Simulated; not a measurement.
# K2MoO4 (C2/m): H_i (bond centre, by O), q = −1, part 2 of 2

How does the lattice of K2MoO4 (C2/m) respond to H_i (bond centre, by O) at charge −1, and which states lie at the filling edge? The model is a cell of 56 host atoms with 1 H put in.

Plane-wave PAW DFT, PBEsol; relaxation and single points of a defect supercell at fixed charge in a uniform background.

So far: Set-up; Relaxation, PBEsol.

## Step 2: Relaxation, PBEsol (continued)

Level of this step: plane-wave PAW DFT, PBEsol; relaxation of all atoms of a defect supercell at fixed charge in a uniform background.

Relaxation path (22 of 32):

| step | energy less that of the first step (eV) | largest force component (eV/Å) |
| --- | --- | --- |
| 1 | 0.0000 | 54.5694 |
| 2 | -12.8345 | 15.3791 |
| 4 | -18.2695 | 2.0956 |
| 5 | -18.5763 | 1.9717 |
| 7 | -18.8363 | 1.7493 |
| 8 | -18.9722 | 1.3499 |
| 10 | -19.2567 | 1.7972 |
| 11 | -19.3975 | 1.4813 |
| 13 | -19.4946 | 0.1907 |
| 14 | -19.5473 | 0.1845 |
| 16 | -19.5798 | 0.6933 |
| 17 | -19.5624 | 0.8023 |
| 19 | -19.6628 | 0.4454 |
| 20 | -19.6550 | 0.7696 |
| 22 | -19.7920 | 0.4016 |
| 23 | -19.8327 | 0.6260 |
| 25 | -19.8772 | 0.1239 |
| 26 | -19.8813 | 0.0537 |
| 28 | -19.8845 | 0.0443 |
| 29 | -19.8854 | 0.0333 |
| 31 | -19.8863 | 0.0196 |
| 32 | -19.8863 | 0.0196 |

Relaxation steps 17, 20 were tried and not accepted.

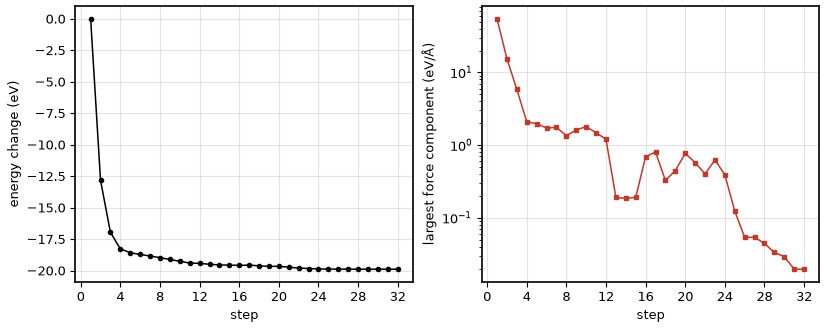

Energy and largest force along the relaxation.

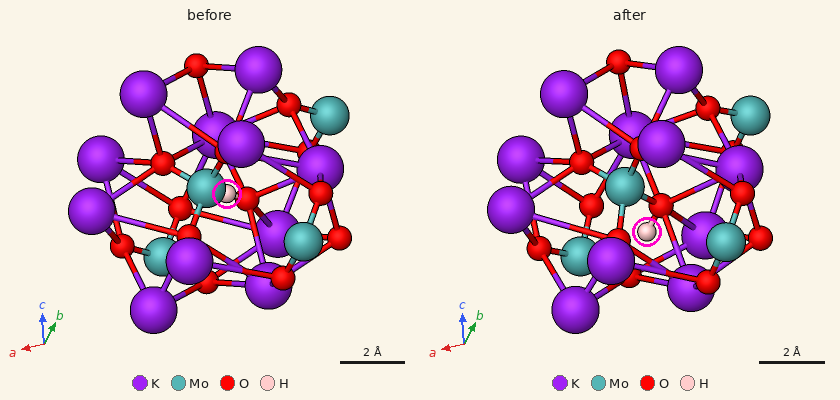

Before and after: the atoms that start within 5 Å of the centre. H57, which moves most, is ringed if it is among them.

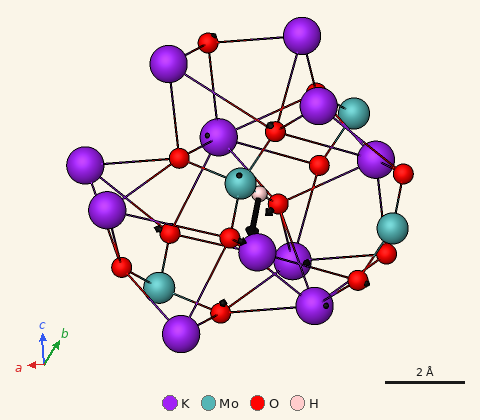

Displacements in the relaxation from the typed sites near the centre, scaled, the mean shift taken out; the longest in the cell stands for 1.69 Å.

The atoms that moved most (Å, from the sites as typed, ahead of the random displacement, the mean shift of all atoms taken out):

| atom | dx | dy | dz | length |
| --- | --- | --- | --- | --- |
| H57 | -1.194 | -0.601 | -1.039 | 1.693 |
| O29 | -0.269 | 0.080 | -0.214 | 0.353 |
| O43 | 0.037 | -0.302 | 0.071 | 0.312 |
| O46 | -0.010 | 0.278 | -0.077 | 0.288 |
| O25 | 0.244 | 0.010 | -0.081 | 0.257 |
| O55 | 0.062 | 0.206 | 0.121 | 0.247 |
| K1 | 0.067 | -0.218 | -0.081 | 0.242 |
| O49 | -0.004 | -0.145 | 0.109 | 0.181 |

The largest force component ends at 0.0196 eV/Å, within the tolerance of 0.02 eV/Å. The energy fell by 19.89 eV, counted from the randomly displaced start.

Neighbours of H57 at the end:

| atom | distance (Å) |
| --- | --- |
| O29 | 1.013 |
| O25 | 1.635 |
| Mo23 | 2.478 |
| K1 | 2.567 |
| K5 | 2.629 |
| Mo18 | 2.675 |
| O43 | 2.752 |
| O46 | 2.969 |

## Step 3: Single point

Defect states can disperse in a cell of this size, so the energy is taken again at a 2×2×2 shifted mesh, on the relaxed structure. This run also reports how far each state near the gap is spread, and the spin density at the nuclei.

The sampling is now a 2×2×2 shifted mesh.

The input, qm1_M2.point/input.yaml:

```yaml
crystal:
  checkpoint: "../qm1_M2.relax.run"
  host: checkpoint
total_charge: -1
basis:
  ecutwfc: 420
  xc_grid: 2
hamiltonian:
  xc: pbesol
kpoints:
  mp_grid: { grid: [2, 2, 2], shift: [0.5, 0.5, 0.5] }
magnetization:
  spin_polarized: true
  initial_magnetization: 2
  spin_locking: { lock_magnetization: hard }
scf:
  occupations: { method: fermi_dirac, width: 0.01 }
  max_iter: 60
output:
  forces: true
  eigenvalues: true
  charged_corrections:
    epsilon: [2.71, 2.75, 2.72]
    static_epsilon: [[6.43, 0.0, -0.24], [0.0, 13.84, 0.0], [-0.24, 0.0, 5.46]]
    defect_position: [0.436133, 0.714567, 0.4445]
  eigenstates: { localisation: true }
  populations: true
  efg: {}
checkpoint:
  read: "../qm1_M2.relax.run"
  write: "../qm1_M2.point.run"
  compress: false
  write_wavefunctions: false
  write_every: 100000
```

Started as:

```console
dft run input.yaml --threads 4 --pin off --max-ram 7536MiB --backend cpu --events-out ev --progress --plain --runs-dir out
```

Numbers of over 12 decimals in the logs are rounded to 6 here.

Output:

```text
[...]
crystal.checkpoint: the structure is that of <dir>, a `relax` run, at its step 32: its result, under pbesol at a charge of -1 e; 57 atoms read, 0 with a starting moment; crystal.structure_sha256 for this input is
Mo: output.efg is read without spin–orbit coupling, which moves field gradients at and beside such atoms by some per cent and up to a factor of two; PAW files take it under magnetization.noncollinear and magnetization.spin_orbit
[...]
Crystal: 57 atoms, lattice volume = 1005.578 Å³
Basis set: ecut = 420 eV, 19613 PW (Γ), exchange–correlation on 144×160×192 points (8 copies of the dense FFT grid, shifted against one another)
Bands: 283, of which v1, the nominal top of the filled ones, is band 225 counted from 1 (224 counted from 0)
Symmetry: 1 space group operations
[...]
k-points: 4 of 8 (time reversal used)
[...]
Starting moments: Σ|m| = 2 μB on 57 of 57 sites; this step starts from the density that it was given
[...]
SCF iter  14: F=-81427.564385 eV  HF=-81427.564385 eV  |F-HF|=2.60e-9  |Δ(HF+E_count)|=  1.16e-10  Δρ=4.28e-7 (↑4.28e-7 ↓1.42e-7)  dr2=4.27e-9  dr2_m=4.58e-10  M=2.000 μB ∫|m|=2.086 μB  ethr=4.84e-12  ⟨swp⟩=2.0  Hψ=3950  notcnv=0
SCF 1 converged in 14 iterations: F = -81427.564385 eV  dr2 = 4.27e-9
[...]
SCF converged after 14 iterations
Stability checked in part: among states of this total moment the steps that led to this state did not find it unstable. No probe was made; neither looks for a lower state of another moment (fixed_total_moment; see scf.lower_state_search)
Magnetization: 2.0000 μB (226.0000 up, 224.0000 down)
Absolute magnetization: 2.0947 μB (∫|ρ↑−ρ↓|, with the PAW one-centre terms)
[...]
Per-site moments (μB) at R_I (Å): [(0.000951794, 1.059035), (0.000782017, 1.102434), (0.00129168, 1.071021), [... 54 left out ...]
Free energy (F): -81427.564385 eV
[...]
Internal energy: -81427.563547 eV  (E = F + TS)
E sigma→0 (E₀):  -81427.563966 eV
Entropy (-TS):   -0.000839 eV (-0.015 meV/atom)
Fermi energy:    7.948756 (↑ 7.954408, ↓ 5.866126) eV
[...]
--- Forces (eV/Å), atoms counted from 1 ---
  atom   1  K     -0.00405077     0.00442753    -0.00001367
  atom   2  K     -0.00032686     0.00115412    -0.00115562
  [... 2 atoms left out ...]
  atom   5  K     -0.00611448    -0.00195983    -0.00374892
  [... 3 atoms left out ...]
  atom   9  K      0.00255608     0.00309507     0.00205351
  [... 4 atoms left out ...]
  atom  14  K     -0.00555847    -0.00303180     0.00259330
  [... 8 atoms left out ...]
  atom  23  Mo     0.04395793     0.00886707    -0.01555341
  [... 1 atom left out ...]
  atom  25  O      0.00739074    -0.01363082     0.00825381
  [... 3 atoms left out ...]
  atom  29  O     -0.02043705     0.00676437    -0.00321882
  [... 6 atoms left out ...]
  atom  36  O     -0.00485892     0.00343366    -0.00517812
  [... 6 atoms left out ...]
  atom  43  O     -0.04786979    -0.00567918     0.01789603
  [... 11 atoms left out ...]
  atom  55  O      0.01361245    -0.00425424     0.00767079
  [... 1 atom left out ...]
  atom  57  H      0.01178241    -0.01030742     0.00010163
  max |Σ_I F_I| component: 1.31e-5 eV/Å
--- PAW observables at the nuclei: V_zz in 10²¹ V/m², potentials from the cell's mean, atoms counted from 1 ---
  [... 8 lines on atoms farther from the defect left out ...]
  atom   5  K  V_zz =    -1.643038   η = 0.3186   by run symmetry: allowed
            electrostatic potential = -2065.186012 V   contact ρ = 34665.393418 e/Å³   contact ρ_s (e/Å³): all electrons +0.213226, valence +0.211482
  [... 6 lines on atoms farther from the defect left out ...]
  atom   9  K  V_zz =    +1.814683   η = 0.9538   by run symmetry: allowed
[...]
atom  14  K  V_zz =    +1.554315   η = 0.9292   by run symmetry: allowed
[...]
atom  23  Mo V_zz =    +8.364365   η = 0.8631   by run symmetry: allowed
[...]
atom  25  O  V_zz =    +1.456138   η = 0.8236   by run symmetry: allowed
[...]
atom  29  O  V_zz =    +8.482969   η = 0.6041   by run symmetry: allowed
[...]
atom  36  O  V_zz =    -2.244539   η = 0.7416   by run symmetry: allowed
[...]
atom  43  O  V_zz =    +1.836493   η = 0.7458   by run symmetry: allowed
[...]
atom  55  O  V_zz =    +1.749569   η = 0.5804   by run symmetry: allowed
[...]
atom  57  H  V_zz =    +2.648677   η = 0.0627   by run symmetry: allowed
[...]
--- Charged-cell corrections in eV (Makov–Payne, q = -1.000 e, ε = [2.710, 2.750, 2.720] of the electrons, [[6.430, 0.000, -0.240], [0.000, 13.840, 0.000], [-0.240, 0.000, 5.460]] with the ions) ---
[...]
F Makov-Payne    = n/a  (the rows are of the electrons' constant alone; dft place-levels tells what screens the charge)
[...]
--- Band table (eV; the first three rows and the last of 8) ---
[...]
[... further k-points left out ...]
--- Löwdin populations: 57 sites ---
  site symbol       q [e]    m [muB]
     0      K      8.1911     0.0034
     1      K      8.1969     0.0033
  [... 2 atoms left out ...]
     4      K      8.1998     0.0099
  [... 3 atoms left out ...]
     8      K      8.1970     0.0072
  [... 4 atoms left out ...]
    13      K      8.2037     0.0113
  [... 8 atoms left out ...]
    22     Mo     12.7031     0.8532
  [... 1 atom left out ...]
    24      O      6.7400     0.0147
  [... 3 atoms left out ...]
    28      O      6.7823     0.0207
  [... 6 atoms left out ...]
    35      O      6.7591     0.0579
  [... 6 atoms left out ...]
    42      O      6.7772     0.0830
  [... 11 atoms left out ...]
    54      O      6.7610     0.0543
  [... 1 atom left out ...]
    56      H      0.6738     0.0124
  spilling = 0.006162 (of n_electrons = 450.000000)
```

It took 4.2 min on 4 threads of Arm Neoverse V1, shared host; peak memory 5.6 GiB.

Under PBEsol at a 2×2×2 shifted mesh the largest force component on this structure is 0.05 eV/Å.

From eigenstates.tsv, first k-point; energies on the run's zero. The participation number counts the atoms that a state is spread over, of 57; bands count from 0.

| spin | band | energy (eV) | occupation | participation | largest share on | share |
| --- | --- | --- | --- | --- | --- | --- |
| down | 218 | 3.373 | 1.00 | 24.7 | O56 | 0.07 |
| down | 219 | 3.401 | 1.00 | 16.3 | O40 | 0.11 |
| down | 220 | 3.425 | 1.00 | 21.6 | O30 | 0.08 |
| down | 221 | 3.564 | 1.00 | 6.7 | O43 | 0.26 |
| down | 222 | 3.673 | 1.00 | 5.3 | O43 | 0.29 |
| down | 223 | 3.718 | 1.00 | 3.7 | O36 | 0.38 |
| down | 224 | 8.007 | 0.00 | 21.2 | Mo20 | 0.10 |
| down | 225 | 8.075 | 0.00 | 11.1 | Mo23 | 0.25 |
| down | 226 | 8.134 | 0.00 | 15.6 | Mo24 | 0.14 |
| down | 227 | 8.140 | 0.00 | 18.8 | Mo20 | 0.12 |
| down | 228 | 8.154 | 0.00 | 13.6 | Mo21 | 0.16 |
| up | 220 | 3.417 | 1.00 | 22.2 | O37 | 0.08 |
| up | 221 | 3.521 | 1.00 | 7.8 | O43 | 0.26 |
| up | 222 | 3.571 | 1.00 | 5.7 | O43 | 0.31 |
| up | 223 | 3.673 | 1.00 | 3.9 | O36 | 0.33 |
| up | 224 | 7.233 | 1.00 | 3.4 | Mo23 | 0.51 |
| up | 225 | 7.877 | 1.00 | 19.5 | Mo18 | 0.13 |
| up | 226 | 8.024 | 0.00 | 15.2 | Mo18 | 0.14 |
| up | 227 | 8.048 | 0.00 | 20.1 | Mo23 | 0.14 |
| up | 228 | 8.071 | 0.00 | 16.3 | Mo21 | 0.12 |
| up | 229 | 8.101 | 0.00 | 14.6 | Mo17 | 0.19 |
| up | 230 | 8.106 | 0.00 | 17.7 | Mo21 | 0.14 |

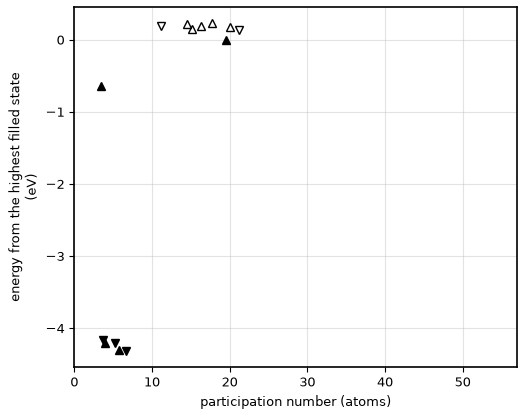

States next to the filling edge at the first k-point: energy against spread. Filled marks are occupied, open marks empty; triangles up and down are the spins.

Under PBEsol at the first k-point of a 2×2×2 shifted mesh, the highest filled state is spin up, spread over 19 of 57 atoms, and the lowest empty one, 0.13 eV above it, is spin down, spread over 21 of 57 atoms.

Valence electrons by atom (Löwdin), nearest atoms first, with the excess over far atoms of the same element, which can also hold differences between inequivalent host sites (the log counts sites from 0):

| atom | distance from the centre (Å) | electrons | excess |
| --- | --- | --- | --- |
| O29 | 1.00 | 6.782 | 0.062 |
| Mo23 | 1.01 | 12.703 | 0.218 |
| H57 | 1.69 | 0.674 | - |
| O43 | 2.17 | 6.777 | 0.057 |
| O36 | 2.27 | 6.759 | 0.039 |
| O55 | 2.41 | 6.761 | 0.041 |
| K9 | 3.03 | 8.197 | 0.001 |
| K14 | 3.06 | 8.204 | 0.007 |

The largest moments in the atoms' spheres: Mo23 0.38, Mo18 0.11, O43 0.06, Mo19 0.05, O36 0.04, Mo21 0.04 μB.

Isotropic hyperfine couplings from the contact spin densities (Fermi contact term with core polarisation, no dipolar part), the largest:

| atom | isotope | distance from the centre (Å) | contact spin density (e/Å³) | A (MHz) |
| --- | --- | --- | --- | --- |
| Mo23 | 95Mo | 1.01 | 3.74 | -81.1 |
| O29 | 17O | 1.00 | 0.721 | -32.4 |
| H57 | 1H | 1.69 | 0.0667 | 22.1 |
| Mo18 | 95Mo | 3.95 | -0.340 | 7.4 |
| O43 | 17O | 2.17 | 0.114 | -5.1 |
| O25 | 17O | 3.24 | 0.0847 | -3.8 |
| K14 | 39K | 3.06 | 0.231 | 3.6 |
| Mo19 | 95Mo | 6.54 | -0.154 | 3.3 |
| K5 | 39K | 3.22 | 0.213 | 3.3 |
| O36 | 17O | 2.27 | 0.0608 | -2.7 |

From the caveats of place-levels on the PBEsol run of this state at a 2×2×2 shifted mesh, each cut to its opening words:

- charge −1 (2 μB): it parts from the run at its places by a charge that spreads by about 2.9 Å along one vector (1.3 Å or more is wide), by its potential at epsilon [2.71, 2.75, [...]
- charge −1 (2 μB): a band-filling correction moves a carrier to the host's band edge, which changes its energy by -0.098 eV
- charge −1 (2 μB): its alignment with the host at atomic sites is doubtful: the mean over the far sites moves by -0.0646 eV from their farther parts to their nearer, more than [...]
- charge −1 (2 μB): its displacements don't fall off away from the defect: farther atoms stand 0.072 Å off the host's places

## Step 4: Summary of results

```json
{
 "charge": "−1",
 "total moment": "2.00 μB, locked in the input",
 "energy gained in the first finished relaxation of this state as set up": "19.89 eV, from the start as set up",
 "largest displacement from the places given at the start": "1.69 Å",
 "neighbours of H57": "O 1.01, O 1.64, Mo 2.48, K 2.57, K 2.63, Mo 2.67 Å",
 "highest filled state at the first k-point": "spin up, spread over 19 of 57 atoms",
 "lowest empty state at the first k-point": "0.13 eV above it, spin down, spread over 21 of 57 atoms"
}
```

In words: At charge −1 the cell relaxes by 19.89 eV from its start (a figure that depends in part on that start) in its first finished relaxation; after the last one (PBEsol) atoms stand up to 1.69 Å from the places given at the start; at the first k-point the highest filled state is spread over 19 of 57 atoms and the lowest empty one lies 0.13 eV above it. place-levels (PBEsol) holds charge −1 at 2 μB (lowest) and 0 μB (0.38 eV over the lowest), and puts (0/−1) at 4.33 eV (with band filling) above the valence top, with a gap of 4.33 eV. The energy fell by 19.886 eV from the randomly displaced start; against the sites as typed, H57 ends farthest off, by 1.69 Å, once the mean shift is taken out. H57 ends 1.69 Å from where it was put, so the defect's name tells the start alone. Against a neutral run at the same places, place-levels reads the difference in charge as wide (2.88 Å where it is widest against the cell, wide from 1.32 Å); the carrier so read can be that of either run. Under PBEsol at a 2×2×2 shifted mesh, the place-levels run that reads this state adds a band-filling term of -0.10 eV, which it does where it finds carriers beyond a band edge of the host. What this leaves open: PBEsol makes the gap too small and tends to spread out bound carriers.

[Logs are printed without paths, hosts, clocks, repeated set-up lines and the standing remarks that a program may print on its own settings, such as how far it seeks lower states.]

[Hosts, paths, dates, database ids (printed as entryN), source tags and the programs' standing remarks are cut or masked in the printed files.]

[A defect's name tells the site on which it was built; relaxed atoms can leave that site.]

[For some hosts the program warned that the k-mesh of the response run may be too coarse for force constants and the static dielectric constant; such warnings are not shown here.]
